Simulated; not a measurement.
# The self-interstitial Si_i (6-fold void) in Si3N4 (P6_3/m) at charge 0

Wanted: the geometry of Si_i (6-fold void) at charge 0 in Si3N4 (P6_3/m), and the states that it brings. We take a cell of 126 host atoms with 1 Si put in.

Calculated with an electronic-structure code; plane-wave PAW DFT, PBEsol; relaxation and single points of a defect supercell.

### Step 1. The starting structure

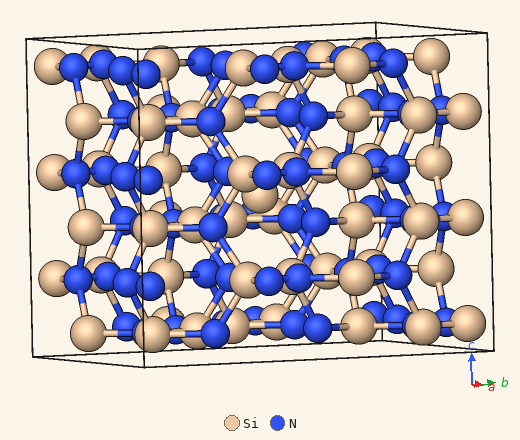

Start, viewed slightly off an axis; silicon light orange, nitrogen blue. Bonds to atoms that aren't drawn are left out.

The cell holds 127 atoms: 55 Si and 72 N. Its edges and angles: a = 13.206 Å, b = 13.206 Å, c = 8.731 Å, α = 90.0°, β = 90.0°, γ = 120.0°. It derives from Si3N4 (space group P6_3/m). Nearest the centre at fractional (0.000, 1.000, 0.667): Si127 at 0.00 Å, N117 at 2.52 Å, N121 at 2.52 Å, N112 at 2.52 Å, N76 at 2.52 Å, N69 at 2.52 Å, N84 at 2.52 Å, Si102 at 2.79 Å.

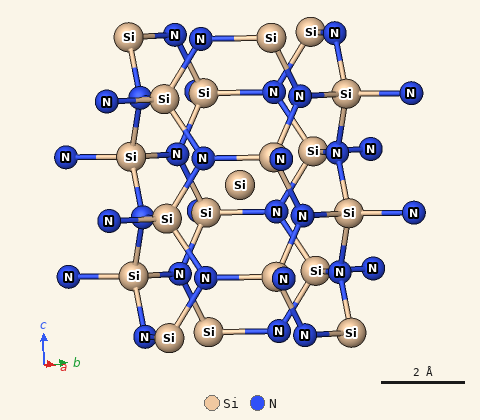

The atoms within 5 Å of the centre.

Screening for the image-charge correction: ε∞ = (4.29, 4.29, 4.37), ε0 = (8.29, 8.29, 8.25), from a response run on this crystal (DFPT, PBEsol) at that run's own cell.

The cell's shortest repeat is 8.7 Å.

### Step 2. Geometry, PBEsol

Each atom starts 0.05 Å or so off its site in a random direction: a symmetric start keeps its symmetry, and would miss off-centre moves and Jahn–Teller distortions. Forces are taken at one point at (¼, ¼, ¼).

The input, q0.relax/input.yaml:

```yaml
crystal:
  lattice:
    - [11.43668588, 6.60297367, 0.0]
    - [-11.43668588, 6.60297367, 0.0]
    - [0.0, 0.0, 8.73076733]
  atoms:
    - { symbol: Si, position: [0.01950046, 0.80655545, 0.25] }
    - { symbol: Si, position: [0.3528338, 0.47322211, 0.25] }
    - { symbol: Si, position: [0.68616713, 0.13988878, 0.25] }
    - { symbol: Si, position: [0.21294502, 0.01950046, 0.08333333] }
    - { symbol: Si, position: [0.54627835, 0.68616713, 0.08333333] }
    - { symbol: Si, position: [0.87961168, 0.3528338, 0.08333333] }
    - { symbol: Si, position: [0.13988878, 0.45372165, 0.08333333] }
    - { symbol: Si, position: [0.47322211, 0.12038832, 0.08333333] }
    - { symbol: Si, position: [0.80655545, 0.78705498, 0.08333333] }
    - { symbol: Si, position: [0.19344455, 0.21294502, 0.25] }
    - { symbol: Si, position: [0.52677789, 0.87961168, 0.25] }
    - { symbol: Si, position: [0.86011122, 0.54627835, 0.25] }
    - { symbol: Si, position: [0.12038832, 0.6471662, 0.25] }
    - { symbol: Si, position: [0.45372165, 0.31383287, 0.25] }
    - { symbol: Si, position: [0.78705498, 0.98049954, 0.25] }
    - { symbol: Si, position: [0.31383287, 0.86011122, 0.08333333] }
    - { symbol: Si, position: [0.6471662, 0.52677789, 0.08333333] }
    - { symbol: Si, position: [0.98049954, 0.19344455, 0.08333333] }
    - { symbol: "N", position: [0.0, 0.66666667, 0.25] }
    - { symbol: "N", position: [0.33333333, 0.33333333, 0.25] }
    - { symbol: "N", position: [0.66666667, 0.0, 0.25] }
    - { symbol: "N", position: [0.0, 0.33333333, 0.08333333] }
    - { symbol: "N", position: [0.33333333, 0.0, 0.08333333] }
    - { symbol: "N", position: [0.66666667, 0.66666667, 0.08333333] }
    - { symbol: "N", position: [0.21345843, 0.45653274, 0.25] }
    - { symbol: "N", position: [0.54679176, 0.12319941, 0.25] }
    - { symbol: "N", position: [0.8801251, 0.78986608, 0.25] }
    - { symbol: "N", position: [0.09025902, 0.8801251, 0.08333333] }
    - { symbol: "N", position: [0.42359235, 0.54679176, 0.08333333] }
    - { symbol: "N", position: [0.75692569, 0.21345843, 0.08333333] }
    - { symbol: "N", position: [0.12319941, 0.57640765, 0.08333333] }
    - { symbol: "N", position: [0.45653274, 0.24307431, 0.08333333] }
    - { symbol: "N", position: [0.78986608, 0.90974098, 0.08333333] }
    - { symbol: "N", position: [0.21013392, 0.09025902, 0.25] }
    - { symbol: "N", position: [0.54346726, 0.75692569, 0.25] }
    - { symbol: "N", position: [0.87680059, 0.42359235, 0.25] }
    - { symbol: "N", position: [0.1198749, 0.21013392, 0.08333333] }
    - { symbol: "N", position: [0.45320824, 0.87680059, 0.08333333] }
    - { symbol: "N", position: [0.78654157, 0.54346726, 0.08333333] }
    - { symbol: "N", position: [0.24307431, 0.78654157, 0.25] }
    - { symbol: "N", position: [0.57640765, 0.45320824, 0.25] }
    - { symbol: "N", position: [0.90974098, 0.1198749, 0.25] }
    - { symbol: Si, position: [0.01950046, 0.80655545, 0.58333333] }
    - { symbol: Si, position: [0.3528338, 0.47322211, 0.58333333] }
    - { symbol: Si, position: [0.68616713, 0.13988878, 0.58333333] }
    - { symbol: Si, position: [0.21294502, 0.01950046, 0.41666667] }
    - { symbol: Si, position: [0.54627835, 0.68616713, 0.41666667] }
    - { symbol: Si, position: [0.87961168, 0.3528338, 0.41666667] }
    - { symbol: Si, position: [0.13988878, 0.45372165, 0.41666667] }
    - { symbol: Si, position: [0.47322211, 0.12038832, 0.41666667] }
    - { symbol: Si, position: [0.80655545, 0.78705498, 0.41666667] }
    - { symbol: Si, position: [0.19344455, 0.21294502, 0.58333333] }
    - { symbol: Si, position: [0.52677789, 0.87961168, 0.58333333] }
    - { symbol: Si, position: [0.86011122, 0.54627835, 0.58333333] }
    - { symbol: Si, position: [0.12038832, 0.6471662, 0.58333333] }
    - { symbol: Si, position: [0.45372165, 0.31383287, 0.58333333] }
    - { symbol: Si, position: [0.78705498, 0.98049954, 0.58333333] }
    - { symbol: Si, position: [0.31383287, 0.86011122, 0.41666667] }
    - { symbol: Si, position: [0.6471662, 0.52677789, 0.41666667] }
    - { symbol: Si, position: [0.98049954, 0.19344455, 0.41666667] }
    - { symbol: "N", position: [0.0, 0.66666667, 0.58333333] }
    - { symbol: "N", position: [0.33333333, 0.33333333, 0.58333333] }
    - { symbol: "N", position: [0.66666667, 0.0, 0.58333333] }
    - { symbol: "N", position: [0.0, 0.33333333, 0.41666667] }
    - { symbol: "N", position: [0.33333333, 0.0, 0.41666667] }
    - { symbol: "N", position: [0.66666667, 0.66666667, 0.41666667] }
    - { symbol: "N", position: [0.21345843, 0.45653274, 0.58333333] }
    - { symbol: "N", position: [0.54679176, 0.12319941, 0.58333333] }
    - { symbol: "N", position: [0.8801251, 0.78986608, 0.58333333] }
    - { symbol: "N", position: [0.09025902, 0.8801251, 0.41666667] }
    - { symbol: "N", position: [0.42359235, 0.54679176, 0.41666667] }
    - { symbol: "N", position: [0.75692569, 0.21345843, 0.41666667] }
    - { symbol: "N", position: [0.12319941, 0.57640765, 0.41666667] }
    - { symbol: "N", position: [0.45653274, 0.24307431, 0.41666667] }
    - { symbol: "N", position: [0.78986608, 0.90974098, 0.41666667] }
    - { symbol: "N", position: [0.21013392, 0.09025902, 0.58333333] }
    - { symbol: "N", position: [0.54346726, 0.75692569, 0.58333333] }
    - { symbol: "N", position: [0.87680059, 0.42359235, 0.58333333] }
    - { symbol: "N", position: [0.1198749, 0.21013392, 0.41666667] }
    - { symbol: "N", position: [0.45320824, 0.87680059, 0.41666667] }
    - { symbol: "N", position: [0.78654157, 0.54346726, 0.41666667] }
    - { symbol: "N", position: [0.24307431, 0.78654157, 0.58333333] }
    - { symbol: "N", position: [0.57640765, 0.45320824, 0.58333333] }
    - { symbol: "N", position: [0.90974098, 0.1198749, 0.58333333] }
    - { symbol: Si, position: [0.01950046, 0.80655545, 0.91666667] }
    - { symbol: Si, position: [0.3528338, 0.47322211, 0.91666667] }
    - { symbol: Si, position: [0.68616713, 0.13988878, 0.91666667] }
    - { symbol: Si, position: [0.21294502, 0.01950046, 0.75] }
    - { symbol: Si, position: [0.54627835, 0.68616713, 0.75] }
    - { symbol: Si, position: [0.87961168, 0.3528338, 0.75] }
    - { symbol: Si, position: [0.13988878, 0.45372165, 0.75] }
    - { symbol: Si, position: [0.47322211, 0.12038832, 0.75] }
    - { symbol: Si, position: [0.80655545, 0.78705498, 0.75] }
    - { symbol: Si, position: [0.19344455, 0.21294502, 0.91666667] }
    - { symbol: Si, position: [0.52677789, 0.87961168, 0.91666667] }
    - { symbol: Si, position: [0.86011122, 0.54627835, 0.91666667] }
    - { symbol: Si, position: [0.12038832, 0.6471662, 0.91666667] }
    - { symbol: Si, position: [0.45372165, 0.31383287, 0.91666667] }
    - { symbol: Si, position: [0.78705498, 0.98049954, 0.91666667] }
    - { symbol: Si, position: [0.31383287, 0.86011122, 0.75] }
    - { symbol: Si, position: [0.6471662, 0.52677789, 0.75] }
    - { symbol: Si, position: [0.98049954, 0.19344455, 0.75] }
    - { symbol: "N", position: [0.0, 0.66666667, 0.91666667] }
    - { symbol: "N", position: [0.33333333, 0.33333333, 0.91666667] }
    - { symbol: "N", position: [0.66666667, 0.0, 0.91666667] }
    - { symbol: "N", position: [0.0, 0.33333333, 0.75] }
    - { symbol: "N", position: [0.33333333, 0.0, 0.75] }
    - { symbol: "N", position: [0.66666667, 0.66666667, 0.75] }
    - { symbol: "N", position: [0.21345843, 0.45653274, 0.91666667] }
    - { symbol: "N", position: [0.54679176, 0.12319941, 0.91666667] }
    - { symbol: "N", position: [0.8801251, 0.78986608, 0.91666667] }
    - { symbol: "N", position: [0.09025902, 0.8801251, 0.75] }
    - { symbol: "N", position: [0.42359235, 0.54679176, 0.75] }
    - { symbol: "N", position: [0.75692569, 0.21345843, 0.75] }
    - { symbol: "N", position: [0.12319941, 0.57640765, 0.75] }
    - { symbol: "N", position: [0.45653274, 0.24307431, 0.75] }
    - { symbol: "N", position: [0.78986608, 0.90974098, 0.75] }
    - { symbol: "N", position: [0.21013392, 0.09025902, 0.91666667] }
    - { symbol: "N", position: [0.54346726, 0.75692569, 0.91666667] }
    - { symbol: "N", position: [0.87680059, 0.42359235, 0.91666667] }
    - { symbol: "N", position: [0.1198749, 0.21013392, 0.75] }
    - { symbol: "N", position: [0.45320824, 0.87680059, 0.75] }
    - { symbol: "N", position: [0.78654157, 0.54346726, 0.75] }
    - { symbol: "N", position: [0.24307431, 0.78654157, 0.91666667] }
    - { symbol: "N", position: [0.57640765, 0.45320824, 0.91666667] }
    - { symbol: "N", position: [0.90974098, 0.1198749, 0.91666667] }
    - { symbol: Si, position: [0.0, 1.0, 0.666667] }
  host:
    repeats: [1, 1, 3]
    atoms:
      - { symbol: Si, position: [0.01950046, 0.80655545, 0.75] }
      - { symbol: Si, position: [0.3528338, 0.47322211, 0.75] }
      # ... 40 more atoms of the perfect host
basis:
  ecutwfc: 420
  xc_grid: 2
hamiltonian:
  xc: pbesol
  pseudopotentials: { kind: paw, paw: { folder: soft_1 }, xc_functional: pbe }
kpoints:
  mp_grid: { grid: [1, 1, 1], shift: [0.25, 0.25, 0.25] }
scf:
  occupations: { method: fixed }
  max_iter: 80
output:
  forces: true
  charged_corrections:
    epsilon: [4.29, 4.29, 4.37]
    static_epsilon: [8.29, 8.29, 8.25]
    defect_position: [0.0, 1.0, 0.666667]
relax:
  f_tol: 0.02
  max_steps: 80
  random_displacement: { amplitude: 0.05, seed: 1156 }
checkpoint:
  write: "../q0.relax.run"
  compress: false
  write_wavefunctions: true
  write_every: 100000
```

On the command line:

```console
$ dft run input.yaml --threads 4 --pin off --max-ram 15073MiB --backend cpu --events-out ev --progress --plain --runs-dir out
```

Numbers of over 12 decimals in the logs are rounded to 6 here.

Output:

```text
[... repeated set-up lines and file paths are left out, and long positions are rounded to six places ...]
Engine: dft, aarch64-unknown-linux-gnu
Pseudopotentials: kind: paw
Pseudopotential: Si, paw, valence charge 4, recommended cutoff 420 eV (normal), soft_1/Si.paw
Pseudopotential: N, paw, valence charge 5, recommended cutoff 420 eV (normal), soft_1/N.paw
Functional definition: PBEsol
  exchange = pbesol_x
  correlation = pbesol_c
Crystal: 127 atoms, lattice volume = 1318.628 Å³
Basis set: ecut = 420 eV, 25805 PW (Γ), exchange–correlation on 180×180×120 points (8 copies of the dense FFT grid, shifted against one another)
Bands: 417, of which v1, the nominal top of the filled ones, is band 290 counted from 1 (289 counted from 0)
Symmetry: 1 space group operations
k-points: 1
Non-local potential: Si, projectors of the file, l = 0: 2, l = 1: 2, l = 2: 1
Non-local potential: N, projectors of the file, l = 0: 2, l = 1: 2, l = 2: 1
PAW form: soft (Blöchl's): semilocal exchange-correlation on the pseudo side does not see the compensation charge
PAW frozen core: Si, regenerated for the run's functional, and the local potential with it (the file was generated under x = pbe(κ = 0.804, μ = 0.219515), c = pbe(β = 0.066725))
PAW frozen core: N, regenerated for the run's functional, and the local potential with it (the file was generated under x = pbe(κ = 0.804, μ = 0.219515), c = pbe(β = 0.066725))
PAW one-centre angular grid: Si, 110 points (default); XC on 64 Gauss nodes
PAW one-centre angular grid: N, 110 points (default); XC on 64 Gauss nodes
Initial density: superposition of atomic densities (chi_scale 0.1, normalization cell, long waves kept (reshape's long-wave potential 0.20 eV rms))
Initial wavefunctions: pseudopotential atomic-orbital guess
Functional: x = pbesol(κ = 0.804, μ = 0.123457), c = pbesol(β = 0.046)
SCF iter   1: F=—  HF=-61669.925029 eV  |F-HF|=—  |Δ(HF+E_count)|=         —  Δρ=1.47e-1  dr2=3.00e2  ethr=3.10e-3  ⟨swp⟩=6.0  Hψ=1659  notcnv=0  defer=125
preconditioner: auto → Resta (q_TF=auto, 2.379 Å⁻¹)  ε∞=3.6  [insulator: Δε(μ)=0.997 eV  Ē_g=15.280 eV  n_scr=282 (ndim 8)  ℏωp=24.6 eV  f_vac=0.008  ε∞_Penn≈3.6]
SCF iter   2: F=—  HF=-61578.862837 eV  |F-HF|=—  |Δ(HF+E_count)|=    9.11e1  Δρ=4.84e-2  dr2=1.84e1  ethr=3.10e-3  ⟨swp⟩=4.0  Hψ=941  notcnv=0  defer=125
SCF iter   3: F=—  HF=-61575.358303 eV  |F-HF|=—  |Δ(HF+E_count)|=    3.50e0  Δρ=2.34e-2  dr2=4.03e0  ethr=3.10e-3  ⟨swp⟩=2.0  Hψ=431  notcnv=0  defer=125
SCF iter   4: F=—  HF=-61574.757593 eV  |F-HF|=—  |Δ(HF+E_count)|=   6.01e-1  Δρ=2.37e-3  dr2=8.69e-2  ethr=6.95e-4  ⟨swp⟩=3.0  Hψ=587  notcnv=0  defer=125
SCF iter   5: F=—  HF=-61574.780766 eV  |F-HF|=—  |Δ(HF+E_count)|=   2.32e-2  Δρ=1.31e-3  dr2=2.54e-2  ethr=1.50e-5  ⟨swp⟩=3.0  Hψ=588  notcnv=0  defer=125
SCF iter   6: F=—  HF=-61574.786585 eV  |F-HF|=—  |Δ(HF+E_count)|=   5.82e-3  Δρ=4.62e-4  dr2=3.77e-3  ethr=4.38e-6  ⟨swp⟩=3.0  Hψ=576  notcnv=0  defer=125
SCF iter   7: F=—  HF=-61574.788398 eV  |F-HF|=—  |Δ(HF+E_count)|=   1.81e-3  Δρ=1.31e-4  dr2=3.80e-4  ethr=6.50e-7  ⟨swp⟩=2.0  Hψ=604  notcnv=0  defer=125
SCF iter   8: F=—  HF=-61574.789002 eV  |F-HF|=—  |Δ(HF+E_count)|=   6.05e-4  Δρ=1.07e-4  dr2=1.64e-4  ethr=6.55e-8  ⟨swp⟩=2.0  Hψ=585  notcnv=0  defer=125
SCF iter   9: F=-61574.789039 eV  HF=-61574.789035 eV  |F-HF|=3.63e-6  |Δ(HF+E_count)|=   3.28e-5  Δρ=1.87e-5  dr2=5.66e-6  ethr=1.72e-9  ⟨swp⟩=4.0  Hψ=1583  notcnv=0
SCF 1 converged in 9 iterations: F = -61574.789039 eV  dr2 = 5.66e-6
  greatest PAW one-centre occupation: 0.798 electrons in one spin orbital (limit 2), on the N atom at site 102 (counted from 0), in its partial waves of l = 0
relax step   1: F+E_penalty+E_count = -61574.78903879 eV  Δ(F+E_penalty+E_count) = +0.000e0 eV  max|allowed force component| = 2.837e0 eV/Å  Δτ_max = 0.0000 Å  (9 SCF iters, dr2 threshold 1.00e-5 eV, accepted)
[... the SCF cycles and remarks between the steps are left out from here to the last step ...]
relax step   2: F+E_penalty+E_count = -61578.02435632 eV  Δ(F+E_penalty+E_count) = -3.235e0 eV  max|allowed force component| = 1.835e0 eV/Å  Δτ_max = 0.0633 Å  (6 SCF iters, dr2 threshold 1.00e-4 eV, accepted)
relax step   3: F+E_penalty+E_count = -61579.81494296 eV  Δ(F+E_penalty+E_count) = -1.791e0 eV  max|allowed force component| = 1.546e-1 eV/Å  Δτ_max = 0.0640 Å  (6 SCF iters, dr2 threshold 1.00e-4 eV, accepted)
relax step   4: F+E_penalty+E_count = -61579.82982385 eV  Δ(F+E_penalty+E_count) = -1.488e-2 eV  max|allowed force component| = 5.285e-2 eV/Å  Δτ_max = 0.0356 Å  (6 SCF iters, dr2 threshold 1.49e-6 eV, accepted)
SCF iter   1: F=—  HF=-61579.831494 eV  |F-HF|=—  |Δ(HF+E_count)|=         —  Δρ=3.30e-4  dr2=1.15e-3  ethr=2.18e-6  ⟨swp⟩=5.0  Hψ=800  notcnv=0  defer=125
SCF iter   2: F=—  HF=-61579.831212 eV  |F-HF|=—  |Δ(HF+E_count)|=   2.83e-4  Δρ=1.80e-4  dr2=3.34e-4  ethr=1.98e-7  ⟨swp⟩=2.0  Hψ=427  notcnv=0  defer=125
SCF iter   3: F=—  HF=-61579.831105 eV  |F-HF|=—  |Δ(HF+E_count)|=   1.07e-4  Δρ=5.08e-5  dr2=3.23e-5  ethr=5.76e-8  ⟨swp⟩=2.0  Hψ=513  notcnv=0  defer=122
SCF iter   4: F=—  HF=-61579.830384 eV  |F-HF|=—  |Δ(HF+E_count)|=   7.21e-4  Δρ=1.38e-5  dr2=2.53e-6  ethr=5.57e-9  ⟨swp⟩=2.0  Hψ=585  notcnv=0  defer=122
SCF iter   5: F=—  HF=-61579.830384 eV  |F-HF|=—  |Δ(HF+E_count)|=   1.58e-7  Δρ=4.32e-6  dr2=3.25e-7  ethr=4.35e-10  ⟨swp⟩=3.0  Hψ=553  notcnv=0  defer=122
SCF iter   6: F=-61579.830384 eV  HF=-61579.830384 eV  |F-HF|=4.84e-9  |Δ(HF+E_count)|=   4.93e-8  Δρ=1.95e-6  dr2=5.72e-8  ethr=1.72e-11  ⟨swp⟩=5.0  Hψ=1266  notcnv=0
SCF 5 converged in 6 iterations: F = -61579.830384 eV  dr2 = 5.72e-8
relax step   5: F+E_penalty+E_count = -61579.83038395 eV  Δ(F+E_penalty+E_count) = -5.601e-4 eV  max|allowed force component| = 8.308e-3 eV/Å  Δτ_max = 0.0106 Å  (6 SCF iters, accepted)
NSCF: frozen V_eff on 1 k-points
the band table was solved once a step of the walk had ended and its energy, with any forces and stress, was formed, with the checks that follow a solve (2203 applications of the Hamiltonian). They found nothing against the state; [...]
SCF converged after 6 iterations
Free energy (F): -61579.830384 eV
Harris-Foulkes:  -61579.830384 eV  (|F-HF|=4.84e-9)
Internal energy: -61579.830384 eV  (E = F + TS)
E sigma→0 (E₀):  -61579.830384 eV
Fermi energy:    11.213484 eV
--- Per-component energies (eV) ---
  E_band       = 581.339760
  E_kinetic    = 11995.019389
  E_local      = -17935.422117  (includes V_loc(G=0)·N_el)
  E_nonlocal   = 3695.757808
  E_hartree    = 6303.410089
  E_xc         = -7432.353128
  E_vxc        = -8182.666703  (∫ρ·V_xc dr)
  E_paw        = -36291.382005  (= ΣΔE_a)
  E_vpaw       = -1598.234945  (= ΣTr[D̂ρ^β])
  E_aug_tail   = 0.064466  (compensation charges beyond the density's cutoff)
  E_ewald      = -21918.683840
  E_core_change = 3.758953  (= ΣΔE_core)
  E_smearing   = -0.000000  (= −TS)
  E_closure    = 0.000000  (closes the sum)
  Σ components = -61579.830384   (vs F -61579.830384, Δ=0.00e0)
--- Forces (eV/Å), atoms counted from 1 ---
  atom   1  Si    -0.00028223     0.00171115    -0.00059587
  atom   2  Si     0.00020448     0.00326799     0.00034055
  [... 66 atoms left out ...]
  atom  69  N      0.00033555     0.00575777     0.00018366
  [... 6 atoms left out ...]
  atom  76  N      0.00161063    -0.00050837     0.00136781
  [... 7 atoms left out ...]
  atom  84  N      0.00120643     0.00709921     0.00049251
  [... 3 atoms left out ...]
  atom  88  Si    -0.00137384     0.00035863    -0.00204874
  [... 4 atoms left out ...]
  atom  93  Si    -0.00360831    -0.00830774    -0.00123700
  [... 8 atoms left out ...]
  atom 102  Si    -0.00471539     0.00325153    -0.00112708
  [... 9 atoms left out ...]
  atom 112  N     -0.00060006    -0.00237337     0.00244830
  [... 4 atoms left out ...]
  atom 117  N      0.00621134     0.00155971     0.00306887
  [... 3 atoms left out ...]
  atom 121  N      0.00380465    -0.00810866    -0.00529588
  [... 5 atoms left out ...]
  atom 127  Si     0.00476677    -0.00525362    -0.00121754
  max |Σ_I F_I| component: 2.32e-5 eV/Å
--- Band table (eV) ---
  k-point 0: bands = ["-9.7203", "-9.5552", "-9.5331", "-9.0829", [... 409 left out ...] "17.2688", "17.2756", "17.2826", "17.3308"]
--- Relaxed structure (5 steps of the walk, 5 accepted, 0 SCFs on fresh bases) ---
  F+E_penalty+E_count = -61579.83038395 eV   max|allowed force component| = 8.308e-3 eV/Å
  atoms:
    - { symbol: Si, position: [0.019728, 0.806348, 0.248649] }
    - { symbol: Si, position: [0.352680, 0.473223, 0.249381] }
    [... 66 atoms left out ...]
    - { symbol: N, position: [0.877087, 0.783050, 0.586440] }
    [... 6 atoms left out ...]
    - { symbol: N, position: [0.216473, 0.094164, 0.586434] }
    [... 7 atoms left out ...]
    - { symbol: N, position: [0.905552, 0.122121, 0.586517] }
    [... 3 atoms left out ...]
    - { symbol: Si, position: [0.216023, 0.020769, 0.753088] }
    [... 4 atoms left out ...]
    - { symbol: Si, position: [0.804215, 0.783625, 0.753102] }
    [... 8 atoms left out ...]
    - { symbol: Si, position: [0.978851, 0.195159, 0.753237] }
    [... 9 atoms left out ...]
    - { symbol: N, position: [0.093765, 0.877589, 0.746815] }
    [... 4 atoms left out ...]
    - { symbol: N, position: [0.782802, 0.905588, 0.746898] }
    [... 3 atoms left out ...]
    - { symbol: N, position: [0.122297, 0.216805, 0.746896] }
    [... 5 atoms left out ...]
    - { symbol: Si, position: [-0.000274, 1.000089, 0.666506] }
```

Run time: 2.1 min. Hardware: 4 threads of Arm Neoverse V2, shared host; peak memory 3 GiB; 7.9 min of CPU time.

(Part 1 of 2 ends here.)

[Logs are printed without paths, hosts, clocks, repeated set-up lines and the standing remarks that a program may print on its own settings, such as how far it seeks lower states.]

[Hosts, paths, dates, database ids (printed as entryN), source tags and the programs' standing remarks are cut or masked in the printed files.]

[A defect's name tells the site on which it was built; relaxed atoms can leave that site.]

[For some hosts the program warned that the k-mesh of the response run may be too coarse for force constants and the static dielectric constant; such warnings are not shown here.]
